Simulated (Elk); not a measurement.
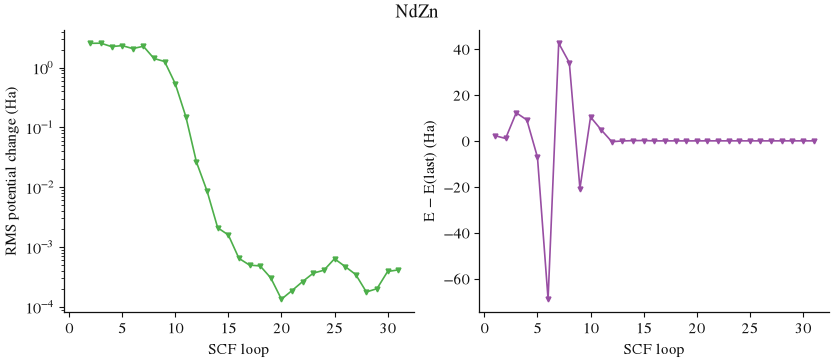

Plot: SCF loops of a calculation: RMS potential change, total energy less its last value. NdZn (Pm-3m, 2 atoms in the cell); DFT, PBE+U, all-electron APW+lo, Dirac cores, scalar-relativistic bands with second-variational spin-orbit coupling (Elk); R·Gmax 8, smearing of 0.082 eV, 8×8×8 k-mesh. Setting under test: spin-orbit coupling and U = 6 eV, J = 0.6 eV on Nd f. The target for the potential change is 10⁻⁶ Ha, and the program also tests an averaged energy change.

It did not finish: the time limit cut it off after 31 loops. The potential change stalls around 4 × 10⁻⁴ from about step 16 on. The potential change starts near 3 and ends near 4 × 10⁻⁴ Ha.

Timing: the Elk run behind this (2 atoms in its input) was stopped at its time limit after 11 min of wall time on one thread of Arm Neoverse N1. Launch command: `OMP_NUM_THREADS=1 elk`. The host was shared, so the time is rough.
